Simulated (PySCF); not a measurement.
# CO2 (carbon dioxide): revPBE/cc-pVTZ

Aim: the vertical ionisation energy of CO2 (carbon dioxide) at revPBE/cc-pVTZ, from 2 runs. The job is set up through a Python script.

The results are computed with PySCF 2.14.0.

1 further run of the same task is left out (set aside as unsound or not needed).

**What was measured.**

From NIST CCCBDB, for the gas: vertical ionisation energy 13.78 eV.

The results are compared with them further down.

### 1 The structure to begin with

The species is CO2 (3 atoms), meant as a singlet with charge 0. As SMILES, `O=C=O`. Geometry: relaxed at PBE0-D4/def2-TZVP.

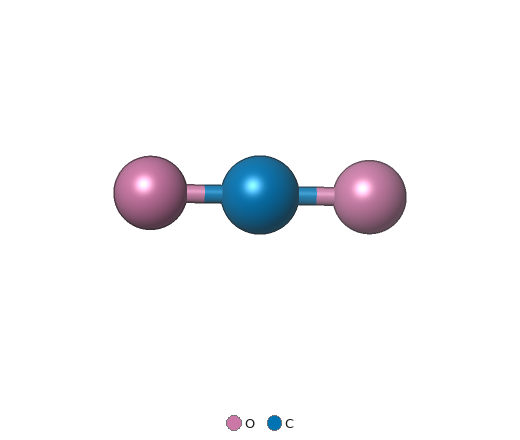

The structure, seen from a chosen angle (oxygen pink, carbon blue).

### 2 A single-point energy at revPBE/cc-pVTZ

Contents of calc.py:

```python
from pyscf import gto, dft

molecule = gto.M(
    atom='''
O      0.702260    -2.063392     0.166731
C      0.000227     0.000094     0.000132
O     -0.702506     2.063297    -0.166844
''',
    verbose=3,
    max_memory=1860,
    basis='cc-pvtz',
    spin=0,
    charge=0,
    unit='bohr',
)

mf = dft.RKS(molecule)
mf.xc = 'revpbe'
mf.grids.level = 5
mf.conv_tol = 1e-10
mf.kernel()
if not mf.converged:
    mf = mf.newton().run(mf.mo_coeff, mf.mo_occ)

e_tot = mf.e_tot
print(f'total energy: {e_tot:.8f} hartree')
```

Launch:

```
$ OMP_NUM_THREADS=1 python calc.py
```

Log:

```text
converged SCF energy = -188.61243131955
total energy: -188.61243132 hartree
```

It took 7.5 s on 1 thread of Arm Neoverse V1, shared host; peak memory 0.42 GiB.

### 3 The doublet cation

Contents of run.py:

```python
from pyscf import gto, dft

mol = gto.M(
    atom='''
O      0.702260    -2.063392     0.166731
C      0.000227     0.000094     0.000132
O     -0.702506     2.063297    -0.166844
''',
    verbose=3,
    unit='bohr',
    spin=1,
    max_memory=1860,
    charge=1,
    basis='cc-pvtz',
)

calc0 = dft.UKS(mol)
calc0.xc = 'revpbe'
calc0.grids.level = 5
calc0.conv_tol = 1e-10
calc0.kernel()
if not calc0.converged:
    calc0 = calc0.newton().run(calc0.mo_coeff, calc0.mo_occ)

energy = calc0.e_tot
print('E = %.10f Eh' % energy)
```

Launch:

```
$ OMP_NUM_THREADS=1 python run.py
```

Log:

```text
converged SCF energy = -188.115530273813  <S^2> = 0.76184661  2S+1 = 2.0118117
E = -188.1155302738 Eh
```

Run time: 14 s. Hardware: 1 thread of Arm Neoverse V1, shared host; peak memory 0.44 GiB.

### 4 Results

At revPBE/cc-pVTZ:

| quantity | value |
| --- | --- |
| singlet CO2: total energy | -188.61243 Eh |
| singlet CO2: dipole moment | 0.00 D |
| singlet CO2: HOMO energy | -8.87 eV |
| singlet CO2: LUMO energy | 0.07 eV |
| singlet CO2: HOMO–LUMO gap | 8.94 eV |
| doublet cation: total energy | -188.11553 Eh |
| doublet cation: HOMO energy (highest over α and β) | -18.66 eV |
| doublet cation: LUMO energy (lowest over α and β) | -18.17 eV |
| doublet cation: ⟨S²⟩ | 0.762 |
| vertical ionisation energy (to the doublet cation) | 13.521 eV |

What this shows: Removing an electron at fixed nuclei costs 13.52 eV (312 kcal/mol). −ε(HOMO) before ionisation, 8.87 eV, is 4.65 eV below this ionisation energy. The measured vertical value is 13.78 eV (NIST CCCBDB): this level is 0.26 eV (1.9 %) too low. Mulliken charges (singlet CO2) run from -0.15 on O1 to +0.30 on C2; they depend strongly on the basis. Mulliken charges (doublet cation) run from +0.26 on O1 to +0.48 on C2; they depend strongly on the basis.
